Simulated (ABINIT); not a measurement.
# Which band structure is which?

BAs, AlAs and GaAs in one structure type (F4̄3m), each computed with LDA in ABINIT. They differ in one element alone, B, Al and Ga, which stand in one column of the periodic table. Each panel has its zero at its own valence-band top.

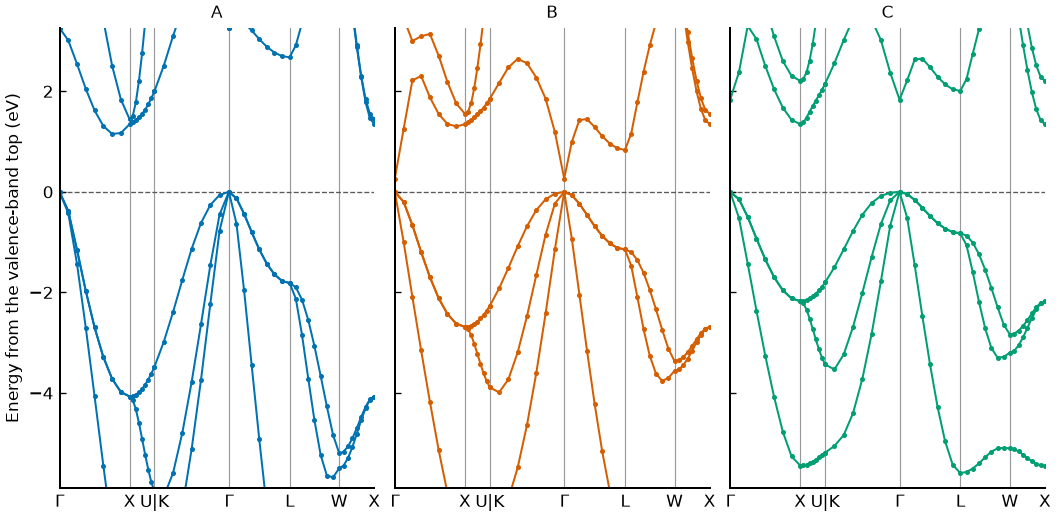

**Which panel shows which compound? In these runs the gaps are 1.15 eV for BAs, 1.35 eV for AlAs and 0.27 eV for GaAs.**

A is BAs, B is GaAs and C is AlAs.

| compound | a (Å) | gap on the path (eV) | kind | valence top | conduction bottom |
| --- | --- | --- | --- | --- | --- |
| BAs | 4.78 | 1.15 | indirect | Γ | between X and Γ (about 25 % of the way from X) |
| AlAs | 5.66 | 1.35 | indirect | Γ | X |
| GaAs | 5.65 | 0.27 | direct | Γ | Γ |

BAs is indirect, AlAs is indirect and GaAs is direct. Spin–orbit coupling is left out, which matters most for the heaviest of them.

Measured cost of this study's runs, whether or not they are used above (ABINIT, LDA, 2 atoms), all on 4 MPI ranks of Arm Neoverse V1, shared host:

| run | formula | k-mesh | cutoff | wall time |
| --- | --- | --- | --- | --- |
| SCF | BAs | 8×8×8 | 44 Ha | 17 s |
| bands | BAs | – | 44 Ha | 13 s |
| SCF | AlAs | 6×6×6 | 44 Ha | 14 s |
| bands | AlAs | – | 44 Ha | 20 s |
| SCF | GaAs | 6×6×6 | 45 Ha | 25 s |
| bands | GaAs | – | 45 Ha | 27 s |

Each time is that of one step. Some steps read the files of earlier runs, which need not all be listed here.
